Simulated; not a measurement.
# Cu2Te: a trial structure relaxed, part 2 of 3

Where does Cu2Te go from the start given, structure listed in a database for this formula (P6/mmm, No. 191)?

DFT r2SCAN, scalar-relativistic, plane waves, PAW.

### Step 3. The relaxation

input.yaml reads:

```yaml
crystal:
  lattice:
    - [4.3040142329, 0.0, 0.0]
    - [-2.1520071164, 3.7273856639, 0.0]
    - [0.0, 0.0, 8.523477]
  atoms:
    - { symbol: Cu, position: [0.66666667, 0.33333333, 0.151954] }
    - { symbol: Cu, position: [0.33333333, 0.66666667, 0.151954] }
    - { symbol: Cu, position: [0.33333333, 0.66666667, 0.848046] }
    - { symbol: Cu, position: [0.66666667, 0.33333333, 0.848046] }
    - { symbol: Te, position: [0.0, 0.0, 0.266188] }
    - { symbol: Te, position: [0.0, 0.0, 0.733812] }
basis:
  ecutwfc: 500
kpoints:
  mp_grid: { grid: [12, 12, 6] }
hamiltonian:
  xc: r2scan
scf:
  occupations: { method: gaussian, width: 0.1 }
output:
  forces: true
  stress: true
  eigenvalues: true
relax:
  adjacent_minimum: "off"
  f_tol: 0.01
  max_steps: 80
  cell: { stress_tol: 0.05 }
```

Run with:

```
$ dft run input.yaml --threads 1 --pin off --max-ram 2560MiB --backend cpu --events-out ev --progress --plain --runs-dir out
```

Standard output:

```text
Warning: RAYON_NUM_THREADS=1 ignored (pool sized by the plan → 1); use --threads N
Engine: dft, x86_64-unknown-linux-gnu
Pseudopotentials: kind: paw
Pseudopotential: Cu, paw, valence charge 19, recommended cutoff 500 eV (meta_gga), Cu.paw
Pseudopotential: Te, paw, valence charge 16, recommended cutoff 500 eV (meta_gga), Te.paw
Functional definition: r2SCAN
  parameter k0 = 0.174
  parameter k1 = 0.065
  parameter a1 = 4.9479
  exchange = r2scan_x(k0 = k0, k1 = k1, a1 = a1)
  correlation = r2scan_c
Crystal: 6 atoms, lattice volume = 136.740 Å³
Basis set: ecut = 500 eV, 3469 PW (Γ), exchange–correlation on 128×128×256 points (64 copies of the dense FFT grid, shifted against one another)
Bands: 65, of which v1, the nominal top of the filled ones, is band 54 counted from 1 (53 counted from 0)
Symmetry: 24 space group operations
Space group: P6/mmm (ITA 191), of the structure as read, at distance tolerance 5.2e-5 Å
k-points: 76 of 864
Non-local potential: Cu, projectors of the file, l = 0: 3, l = 1: 2, l = 2: 3, l = 3: 1
Non-local potential: Te, projectors of the file, l = 0: 2, l = 1: 2, l = 2: 2, l = 3: 2
PAW form: soft (Blöchl's): semilocal exchange-correlation on the pseudo side does not see the compensation charge
PAW frozen core: Cu, regenerated for the run's functional (the file was generated under x = pbe(κ = 0.804, μ = 0.2195149727645171), c = pbe(β = 0.06672455060314922))
PAW frozen core: Te, regenerated for the run's functional (the file was generated under x = pbe(κ = 0.804, μ = 0.2195149727645171), c = pbe(β = 0.06672455060314922))
PAW one-centre angular grid: Cu, 590 points (default); XC on 160 Gauss nodes
PAW one-centre angular grid: Te, 590 points (default); XC on 160 Gauss nodes
Initial density: superposition of atomic densities (neutral atoms: chi_scale 0, normalization atom), corrected by the library's trained network
Initial wavefunctions: pseudopotential atomic-orbital guess
Functional: x = r2scan, c = r2scan; τ floored in thin density (d = 2e-4 eV/Å³)
SCF iter   1: F=—  HF=-40514.212690 eV  |F-HF|=—  |Δ(HF+E_count)|=         —  Δρ=3.43e-2  dr2=9.69e-1  dr2_τ=6.24e-3  ethr=1.77e-3  ⟨swp⟩=6.0  Hψ=18829  notcnv=0  defer=123
preconditioner: auto → LDOS  [metal: Δε(μ)=0.031 eV  Ē_g=9.009 eV  σ=0.100 eV  W_gap=0.17  n_scr=36 (ndim 8)  ℏωp=23.8 eV  f_vac=0.198  D(μ)=1.35/eV (n_scr^D=2)  β→1.0]
SCF iter   2: F=—  HF=-40515.131924 eV  |F-HF|=—  |Δ(HF+E_count)|=   9.19e-1  Δρ=7.99e-2  dr2=5.10e0  dr2_τ=2.27e-2  ethr=8.98e-4  ⟨swp⟩=3.0  Hψ=11213  notcnv=0  defer=300  recentre
SCF iter   3: F=—  HF=-40514.099193 eV  |F-HF|=—  |Δ(HF+E_count)|=    1.03e0  Δρ=1.41e-2  dr2=1.77e-1  dr2_τ=1.08e-3  ethr=8.98e-4  ⟨swp⟩=3.0  Hψ=10809  notcnv=0  defer=302
SCF iter   4: F=—  HF=-40514.066560 eV  |F-HF|=—  |Δ(HF+E_count)|=   3.26e-2  Δρ=1.13e-3  dr2=1.53e-3  dr2_τ=2.66e-5  ethr=1.64e-4  ⟨swp⟩=2.0  Hψ=7723  notcnv=0  defer=303
SCF iter   5: F=—  HF=-40514.066794 eV  |F-HF|=—  |Δ(HF+E_count)|=   2.34e-4  Δρ=2.39e-4  dr2=5.26e-5  dr2_τ=2.85e-6  ethr=1.41e-6  ⟨swp⟩=2.0  Hψ=6606  notcnv=0  defer=303
SCF iter   6: F=—  HF=-40514.067006 eV  |F-HF|=—  |Δ(HF+E_count)|=   2.12e-4  Δρ=5.18e-5  dr2=1.22e-5  dr2_τ=1.31e-7  ethr=4.87e-8  ⟨swp⟩=2.0  Hψ=6770  notcnv=0  defer=303
SCF iter   7: F=—  HF=-40514.067009 eV  |F-HF|=—  |Δ(HF+E_count)|=   2.28e-6  Δρ=1.87e-5  dr2=9.05e-7  dr2_τ=1.52e-8  ethr=1.13e-8  ⟨swp⟩=2.0  Hψ=7216  notcnv=0  defer=303
SCF iter   8: F=—  HF=-40514.067009 eV  |F-HF|=—  |Δ(HF+E_count)|=   6.10e-7  Δρ=7.68e-6  dr2=1.48e-7  dr2_τ=3.42e-9  ethr=9.26e-11  ⟨swp⟩=11.5  Hψ=24832  notcnv=0
SCF iter   9: F=-40514.067009 eV  HF=-40514.067009 eV  |F-HF|=3.89e-9  |Δ(HF+E_count)|=   1.14e-8  Δρ=1.68e-6  dr2=3.02e-9  dr2_τ=1.19e-10  ethr=9.26e-11  ⟨swp⟩=4.7  Hψ=15417  notcnv=0
SCF 1 converged in 9 iterations: F = -40514.067009 eV  dr2 = 3.02e-9
relax step   1: F+E_penalty+E_count = -40514.06700920 eV  Δ(F+E_penalty+E_count) = +0.000e0 eV  max|allowed force component| = 2.403e-1 eV/Å  Δτ_max = 0.0000 Å  P = -1.508 GPa  Ω = 136.740 Å³  (9 SCF iters, dr2 threshold 1.00e-7 eV, accepted)
Crystal: 6 atoms, lattice volume = 138.707 Å³
Basis set: ecut = 500 eV, 3517 PW (Γ), exchange–correlation on 128×128×256 points (64 copies of the dense FFT grid, shifted against one another)
Initial density: handed on by an earlier stage of this run
Initial wavefunctions: those handed on with the density
iter 1 solved again at ethr=3.06e-5 eV; its pass at ethr=3.10e-3 eV (dr2=3.31e-2 eV) is discarded
SCF iter   1: F=—  HF=-40513.351878 eV  |F-HF|=—  |Δ(HF+E_count)|=         —  Δρ=6.31e-3  dr2=3.29e-2  dr2_τ=9.12e-1  ethr=3.06e-5  ⟨swp⟩=2.1  Hψ=26034  notcnv=0
preconditioner: auto → LDOS  [metal: Δε(μ)=0.011 eV  Ē_g=8.821 eV  σ=0.100 eV  W_gap=0.06  n_scr=36 (ndim 8)  ℏωp=23.6 eV  f_vac=0.229  D(μ)=1.83/eV (n_scr^D=4)  β→1.0]
SCF iter   2: F=—  HF=-40514.102368 eV  |F-HF|=—  |Δ(HF+E_count)|=   7.50e-1  Δρ=4.83e-3  dr2=6.31e-2  dr2_τ=3.92e-4  ethr=3.05e-5  ⟨swp⟩=3.0  Hψ=11000  notcnv=0
SCF iter   3: F=—  HF=-40514.089930 eV  |F-HF|=—  |Δ(HF+E_count)|=   1.24e-2  Δρ=2.65e-3  dr2=7.78e-3  dr2_τ=3.72e-5  ethr=3.05e-5  ⟨swp⟩=2.0  Hψ=7605  notcnv=0
SCF iter   4: F=—  HF=-40514.090113 eV  |F-HF|=—  |Δ(HF+E_count)|=   1.83e-4  Δρ=2.48e-3  dr2=5.18e-3  dr2_τ=3.31e-5  ethr=7.21e-6  ⟨swp⟩=2.0  Hψ=8489  notcnv=0  defer=1
SCF iter   5: F=—  HF=-40514.088949 eV  |F-HF|=—  |Δ(HF+E_count)|=   1.16e-3  Δρ=5.87e-4  dr2=2.87e-4  dr2_τ=7.43e-6  ethr=4.80e-6  ⟨swp⟩=2.0  Hψ=6698  notcnv=0  defer=1
SCF iter   6: F=—  HF=-40514.088992 eV  |F-HF|=—  |Δ(HF+E_count)|=   4.28e-5  Δρ=1.75e-4  dr2=2.44e-5  dr2_τ=2.57e-7  ethr=2.66e-7  ⟨swp⟩=2.0  Hψ=6759  notcnv=0  defer=3
SCF iter   7: F=—  HF=-40514.088988 eV  |F-HF|=—  |Δ(HF+E_count)|=   3.39e-6  Δρ=3.13e-5  dr2=9.68e-7  dr2_τ=1.30e-8  ethr=2.26e-8  ⟨swp⟩=2.0  Hψ=6538  notcnv=0  defer=3
SCF iter   8: F=-40514.088989 eV  HF=-40514.088989 eV  |F-HF|=1.67e-8  |Δ(HF+E_count)|=   2.69e-7  Δρ=5.48e-6  dr2=5.10e-8  dr2_τ=1.71e-9  ethr=5.56e-10  ⟨swp⟩=8.8  Hψ=21457  notcnv=0
SCF 2 converged in 8 iterations: F = -40514.088989 eV  dr2 = 5.10e-8
relax step   2: F+E_penalty+E_count = -40514.08898874 eV  Δ(F+E_penalty+E_count) = -2.198e-2 eV  max|allowed force component| = 1.740e-1 eV/Å  Δτ_max = 0.1213 Å  P = +0.256 GPa  Ω = 138.707 Å³  energy of the carried Pulay correction = -6.214e-4 eV  (8 SCF iters, dr2 threshold 6.00e-7 eV, accepted)
Crystal: 6 atoms, lattice volume = 138.468 Å³
iter 1 solved again at ethr=2.84e-6 eV; its pass at ethr=3.10e-3 eV (dr2=3.07e-3 eV) is discarded
SCF iter   1: F=—  HF=-40514.083925 eV  |F-HF|=—  |Δ(HF+E_count)|=         —  Δρ=1.12e-3  dr2=3.83e-3  dr2_τ=1.94e-2  ethr=2.84e-6  ⟨swp⟩=2.0  Hψ=20940  notcnv=0
preconditioner: auto → LDOS  [metal: Δε(μ)=0.008 eV  Ē_g=8.869 eV  σ=0.100 eV  W_gap=0.05  n_scr=36 (ndim 8)  ℏωp=23.6 eV  f_vac=0.225  D(μ)=1.89/eV (n_scr^D=4)  β→1.0]
SCF iter   2: F=—  HF=-40514.096900 eV  |F-HF|=—  |Δ(HF+E_count)|=   1.30e-2  Δρ=9.62e-4  dr2=2.04e-3  dr2_τ=2.15e-5  ethr=2.84e-6  ⟨swp⟩=2.8  Hψ=8781  notcnv=0
SCF iter   3: F=—  HF=-40514.096462 eV  |F-HF|=—  |Δ(HF+E_count)|=   4.37e-4  Δρ=7.10e-4  dr2=4.85e-4  dr2_τ=3.51e-6  ethr=1.89e-6  ⟨swp⟩=2.0  Hψ=7820  notcnv=0
SCF iter   4: F=—  HF=-40514.096448 eV  |F-HF|=—  |Δ(HF+E_count)|=   1.41e-5  Δρ=1.96e-4  dr2=3.03e-5  dr2_τ=6.98e-7  ethr=4.49e-7  ⟨swp⟩=2.0  Hψ=6748  notcnv=0
SCF iter   5: F=—  HF=-40514.096468 eV  |F-HF|=—  |Δ(HF+E_count)|=   1.95e-5  Δρ=1.03e-4  dr2=1.32e-5  dr2_τ=4.63e-7  ethr=2.80e-8  ⟨swp⟩=2.0  Hψ=7830  notcnv=0
SCF iter   6: F=—  HF=-40514.096463 eV  |F-HF|=—  |Δ(HF+E_count)|=   4.58e-6  Δρ=2.21e-5  dr2=7.75e-7  dr2_τ=1.17e-8  ethr=1.22e-8  ⟨swp⟩=2.0  Hψ=7805  notcnv=0
SCF iter   7: F=-40514.096463 eV  HF=-40514.096463 eV  |F-HF|=5.06e-8  |Δ(HF+E_count)|=   2.11e-7  Δρ=5.46e-6  dr2=3.61e-8  dr2_τ=1.12e-9  ethr=5.56e-10  ⟨swp⟩=6.2  Hψ=19644  notcnv=0
SCF 3 converged in 7 iterations: F = -40514.096463 eV  dr2 = 3.61e-8
relax step   3: F+E_penalty+E_count = -40514.09646339 eV  Δ(F+E_penalty+E_count) = -7.475e-3 eV  max|allowed force component| = 3.171e-2 eV/Å  Δτ_max = 0.0314 Å  P = -0.076 GPa  Ω = 138.468 Å³  energy of the carried Pulay correction = -5.465e-4 eV  (7 SCF iters, dr2 threshold 6.00e-7 eV, accepted)
[... 13 lines left out ...]
relax step   4: F+E_penalty+E_count = -40514.09759057 eV  Δ(F+E_penalty+E_count) = -1.127e-3 eV  max|allowed force component| = 1.998e-2 eV/Å  Δτ_max = 0.0116 Å  P = +0.217 GPa  Ω = 137.973 Å³  energy of the carried Pulay correction = -3.904e-4 eV  (8 SCF iters, dr2 threshold 7.18e-8 eV, accepted)
[... 12 lines left out ...]
relax step   5: F+E_penalty+E_count = -40514.09771732 eV  Δ(F+E_penalty+E_count) = -1.267e-4 eV  max|allowed force component| = 3.660e-3 eV/Å  Δτ_max = 0.0051 Å  P = -0.009 GPa  Ω = 138.747 Å³  energy of the carried Pulay correction = -6.340e-4 eV  (7 SCF iters, dr2 threshold 1.67e-7 eV, accepted)
Basis set: ecut = 500 eV, 3519 PW (Γ), exchange–correlation on 128×128×288 points (64 copies of the dense FFT grid, shifted against one another)
Initial wavefunctions: pseudopotential atomic-orbital guess (no wavefunctions were taken with the density)
iter 1 solved again at ethr=1.58e-7 eV; its pass at ethr=3.10e-3 eV (dr2=1.71e-4 eV) is discarded
SCF iter   1: F=—  HF=-40514.097488 eV  |F-HF|=—  |Δ(HF+E_count)|=         —  Δρ=1.73e-4  dr2=1.80e-6  dr2_τ=3.37e-6  ethr=1.58e-7  ⟨swp⟩=3.5  Hψ=31825  notcnv=0
preconditioner: auto → LDOS  [metal: Δε(μ)=0.015 eV  Ē_g=8.867 eV  σ=0.100 eV  W_gap=0.08  n_scr=36 (ndim 8)  ℏωp=23.6 eV  f_vac=0.228  D(μ)=2.10/eV (n_scr^D=4)  β→1.0]
SCF iter   2: F=—  HF=-40514.098691 eV  |F-HF|=—  |Δ(HF+E_count)|=   1.20e-3  Δρ=7.37e-5  dr2=4.62e-6  dr2_τ=2.37e-8  ethr=1.67e-9  ⟨swp⟩=3.0  Hψ=10980  notcnv=0
SCF iter   3: F=—  HF=-40514.098691 eV  |F-HF|=—  |Δ(HF+E_count)|=   1.08e-7  Δρ=7.97e-5  dr2=5.00e-6  dr2_τ=2.79e-8  ethr=1.67e-9  ⟨swp⟩=2.4  Hψ=9087  notcnv=0
SCF iter   4: F=—  HF=-40514.098690 eV  |F-HF|=—  |Δ(HF+E_count)|=   1.21e-6  Δρ=1.15e-5  dr2=9.42e-8  dr2_τ=5.10e-9  ethr=1.67e-9  ⟨swp⟩=2.2  Hψ=8085  notcnv=0
SCF iter   5: F=—  HF=-40514.098690 eV  |F-HF|=—  |Δ(HF+E_count)|=   1.38e-9  Δρ=2.62e-6  dr2=1.52e-8  dr2_τ=1.54e-10  ethr=8.72e-11  ⟨swp⟩=2.2  Hψ=7402  notcnv=0
SCF iter   6: F=—  HF=-40514.098690 eV  |F-HF|=—  |Δ(HF+E_count)|=   1.61e-9  Δρ=6.19e-7  dr2=7.29e-10  dr2_τ=5.28e-12  ethr=1.41e-11  ⟨swp⟩=2.1  Hψ=6637  notcnv=0
SCF iter   7: F=—  HF=-40514.098690 eV  |F-HF|=—  |Δ(HF+E_count)|=  6.55e-11  Δρ=1.70e-7  dr2=8.21e-11  dr2_τ=1.45e-12  ethr=1.00e-12  ⟨swp⟩=2.0  Hψ=6956  notcnv=0
SCF iter   8: F=-40514.098690 eV  HF=-40514.098690 eV  |F-HF|=2.91e-11  |Δ(HF+E_count)|=  7.28e-12  Δρ=3.52e-8  dr2=2.10e-12  dr2_τ=7.89e-14  ethr=1.00e-12  ⟨swp⟩=5.7  Hψ=18371  notcnv=0
SCF 6 converged in 8 iterations: F = -40514.098690 eV  dr2 = 2.10e-12
relax step   6: F+E_penalty+E_count = -40514.09868986 eV  Δ(F+E_penalty+E_count) = -9.725e-4 eV  max|allowed force component| = 3.574e-3 eV/Å  Δτ_max = 0.0000 Å  P = -0.002 GPa  Ω = 138.747 Å³  stress off target by 2.04e-2 GPa  SCF on the basis re-selected at this cell (its energy is not comparable with the rows above)  (8 SCF iters)
basis re-selected at this cell: Δ(F+E_penalty+E_count) = -9.725e-4 eV, ΔP = +0.007 GPa vs the last step (what re-selecting the basis moved, of the pressure what is left beyond the Pulay correction that the steps carried, after the strain that the cell walked since its last selection, with what the two solves' SCF thresholds leave and, on support functions, any second-order correction that the steps lacked; it is no measure of the basis error at this ecutwfc). The dense FFT grid was sized anew with the basis: this SCF ran on 32×32×72 points, the steps before it on 32×32×64, so part of this shift can come from that change (see relax.cell in the input reference). This SCF's stress stands 2.04e-2 GPa from its target on what of the cell is left free (relax.cell.stress_tol is 5.00e-2 GPa) and its largest allowed force component is 3.57e-3 eV/Å (relax.f_tol is 1.00e-2 eV/Å): within both
SCF converged after 8 iterations
Free energy (F): -40514.098690 eV
Harris-Foulkes:  -40514.098690 eV  (|F-HF|=2.91e-11)
Internal energy: -40514.088203 eV  (E = F + TS)
E sigma→0 (E₀):  -40514.093447 eV
Entropy (-TS):   -0.010487 eV (-1.748 meV/atom)
Fermi energy:    9.294036 eV
--- Per-component energies (eV) ---
  E_band       = -2649.726431
  E_kinetic    = 1561.177453
  E_local      = -32363.748632  (includes V_loc(G=0)·N_el)
  E_nonlocal   = 984.933552
  E_hartree    = 15311.474797
  E_xc         = -561.235258
  E_vxc        = -715.498676  (∫ρ·V_xc dr)
  E_paw        = -16107.776866  (= ΣΔE_a)
  E_vpaw       = -2788.540602  (= ΣTr[D̂ρ^β])
  E_aug_tail   = 0.000556  (compensation charges beyond the density's cutoff)
  E_vtau       = 49.000338  (kinetic-family band-sum trace: ∫τ·v_τ [+ j·A + Jᵃ·Aᵃ] dr)
  E_ewald      = -9338.279084
  E_core_change = -0.634721  (= ΣΔE_core)
  E_smearing   = -0.010487  (= −TS)
  E_closure    = 0.000000  (closes the sum)
  Σ components = -40514.098690   (vs F -40514.098690, Δ=0.00e0)
--- Forces (eV/Å), atoms counted from 1 ---
  atom   1  Cu    -0.00000000     0.00000000     0.00021167
  atom   2  Cu     0.00000000    -0.00000000     0.00021167
  atom   3  Cu     0.00000000    -0.00000000    -0.00021167
  atom   4  Cu    -0.00000000     0.00000000    -0.00021167
  atom   5  Te     0.00000000     0.00000000    -0.00357373
  atom   6  Te     0.00000000     0.00000000     0.00357373
  max |Σ_I F_I| component: 2.78e-17 eV/Å
--- Stress (GPa, compression-positive) ---
       -0.013883      -0.000000       0.000000
       -0.000000      -0.013883       0.000000
        0.000000       0.000000       0.020352
  P = ⅓ Tr σ = -0.0025 GPa (-0.025 kbar)
--- Band table (eV; the first three rows and the last of 76) ---
  k-point 0: bands = ["-107.2795", "-107.2772", "-107.2674", "-107.2652", "-63.1697", "-63.1697", "-63.1671", "-63.1671", "-63.1084", "-63.1084", "-63.1063", "-63.1063", "-63.0853", "-63.0728", "-63.0567", "-63.0452", "-28.8700", "-28.8700", "-28.8700", "-28.8700", "-28.8312", "-28.8312", "-28.8310", "-28.8310", "-28.8206", "-28.8195", "-3.8611", "-3.5715", "3.5529", "4.5320", "4.5320", "4.6707", "4.6707", "4.9098", "5.4009", "5.5987", "5.5987", "5.8558", "5.8558", "5.8886", "5.8886", "6.1598", "6.2436", "6.2436", "6.3977", "6.3977", "6.8081", "6.8081", "7.1480", "8.2483", "9.3877", "9.5736", "9.5736", "9.7365", "9.7365", "11.1865", "11.6685", "12.2158", "12.2158", "13.7282", "13.7282", "15.0150", "15.0451", "16.4486", "17.2243"]
  k-point 1: bands = ["-107.2795", "-107.2772", "-107.2674", "-107.2652", "-63.1697", "-63.1697", "-63.1671", "-63.1671", "-63.1084", "-63.1084", "-63.1062", "-63.1062", "-63.0853", "-63.0728", "-63.0567", "-63.0452", "-28.8700", "-28.8700", "-28.8700", "-28.8700", "-28.8312", "-28.8312", "-28.8310", "-28.8310", "-28.8205", "-28.8196", "-3.8490", "-3.5858", "3.6189", "4.5344", "4.5344", "4.6680", "4.6680", "4.8359", "5.4039", "5.5988", "5.5988", "5.8559", "5.8559", "5.8884", "5.8884", "6.1600", "6.2435", "6.2435", "6.3980", "6.3980", "6.8078", "6.8078", "7.1477", "8.0593", "9.5839", "9.5839", "9.6402", "9.7252", "9.7252", "11.1250", "11.7554", "12.2209", "12.2209", "13.7161", "13.7161", "15.0525", "15.0808", "16.3971", "17.3002"]
  k-point 2: bands = ["-107.2795", "-107.2772", "-107.2674", "-107.2652", "-63.1697", "-63.1697", "-63.1671", "-63.1671", "-63.1084", "-63.1084", "-63.1063", "-63.1063", "-63.0853", "-63.0728", "-63.0567", "-63.0452", "-28.8700", "-28.8700", "-28.8700", "-28.8700", "-28.8312", "-28.8312", "-28.8311", "-28.8311", "-28.8203", "-28.8198", "-3.8200", "-3.6195", "3.7847", "4.5396", "4.5396", "4.6534", "4.6624", "4.6624", "5.4087", "5.5991", "5.5991", "5.8561", "5.8561", "5.8880", "5.8880", "6.1604", "6.2432", "6.2432", "6.3986", "6.3986", "6.8073", "6.8073", "7.1471", "7.8040", "9.6121", "9.6121", "9.6949", "9.6949", "10.0445", "10.9751", "11.9624", "12.2313", "12.2313", "13.6919", "13.6919", "15.0680", "15.1833", "16.3051", "17.2714"]
  k-point 75: bands = ["-107.2735", "-107.2735", "-107.2712", "-107.2712", "-63.1760", "-63.1734", "-63.1391", "-63.1391", "-63.1367", "-63.1367", "-63.1022", "-63.1000", "-63.0791", "-63.0791", "-63.0509", "-63.0509", "-28.8689", "-28.8689", "-28.8689", "-28.8689", "-28.8316", "-28.8316", "-28.8316", "-28.8316", "-28.8189", "-28.8186", "-2.7405", "-2.6971", "3.1909", "3.1909", "3.5667", "3.5667", "4.7803", "5.1420", "5.4790", "5.4790", "5.4981", "5.7573", "5.7573", "5.8105", "5.8105", "6.2959", "6.2959", "6.3574", "6.7023", "6.7230", "6.7230", "6.9533", "7.0736", "7.0736", "7.1817", "7.2213", "7.2445", "7.3187", "10.3345", "10.3345", "13.5390", "13.5390", "14.9703", "15.6540", "15.6540", "15.8093", "15.8093", "16.6749", "17.4200"]
--- Relaxed structure (5 steps of the walk, 5 accepted, 1 SCFs on fresh bases) ---
  F+E_penalty+E_count = -40514.09868986 eV   max|allowed force component| = 3.574e-3 eV/Å   (the final SCF, on the basis selected at the relaxed cell)
  cell:  # Å, volume = 138.7473 Å³
    - [4.264571507427399, -2.860291144073603e-11, 0.0]
    - [-2.1322857536889286, 3.693227261701727, 0.0]
    - [0.0, 0.0, 8.809335134836427]
  atoms:
    - { symbol: Cu, position: [0.6666666666666667, 0.3333333333333333, 0.1450361625646165] }
    - { symbol: Cu, position: [0.3333333333333333, 0.6666666666666666, 0.1450361625646165] }
    - { symbol: Cu, position: [0.3333333333333333, 0.6666666666666666, 0.8549638374353835] }
    - { symbol: Cu, position: [0.6666666666666667, 0.3333333333333333, 0.8549638374353835] }
    - { symbol: Te, position: [2.8787866096294726e-35, 8.647502686248932e-35, 0.2554546290613956] }
    - { symbol: Te, position: [8.902779527663974e-35, 9.508664779529773e-35, 0.7445453709386046] }
```

It took 13 min on 1 thread of an x86-64 CPU, shared host; peak memory 1.1 GiB.

Relaxation path:

```
step  E - E(step 1) (eV/cell)  largest force component (eV/Å)  pressure (GPa)  volume (Å³)
   1                   0.0000                          0.2403           -1.51       136.74
   2                  -0.0220                          0.1740            0.26       138.71
   3                  -0.0295                          0.0317           -0.08       138.47
   4                  -0.0306                          0.0200            0.22       137.97
   5                  -0.0307                          0.0037           -0.01       138.75
   6                  -0.0317                          0.0036            0.00       138.75
```

Step 1 is the start. Step 6 repeats the geometry before it on a plane-wave basis chosen anew for that cell, so its energy need not be comparable with the rows above.

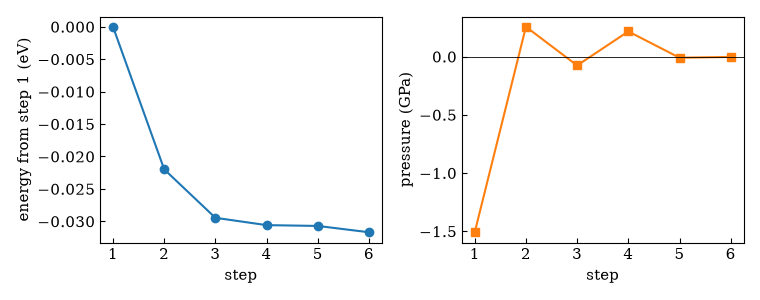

Energy and pressure along the relaxation.

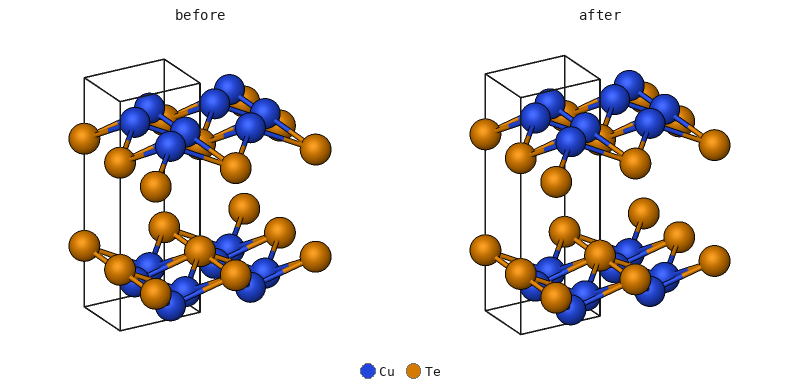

Before and after, at one scale.

|  | before | after | change |
| --- | --- | --- | --- |
| a (Å) | 4.304 | 4.265 | -0.9 % |
| b (Å) | 4.304 | 4.265 | -0.9 % |
| c (Å) | 8.523 | 8.809 | +3.4 % |
| volume (Å³/atom) | 22.79 | 23.12 | +1.5 % |
| shortest distance (Å) | 2.485 | 2.462 | -0.9 % |
| space group (0.01 Å) | P6/mmm | P6/mmm | same |

Forces and stress were held to the start's 24 operations: a distortion of lower symmetry was not tested.

(Part 2 of 3 ends here.)
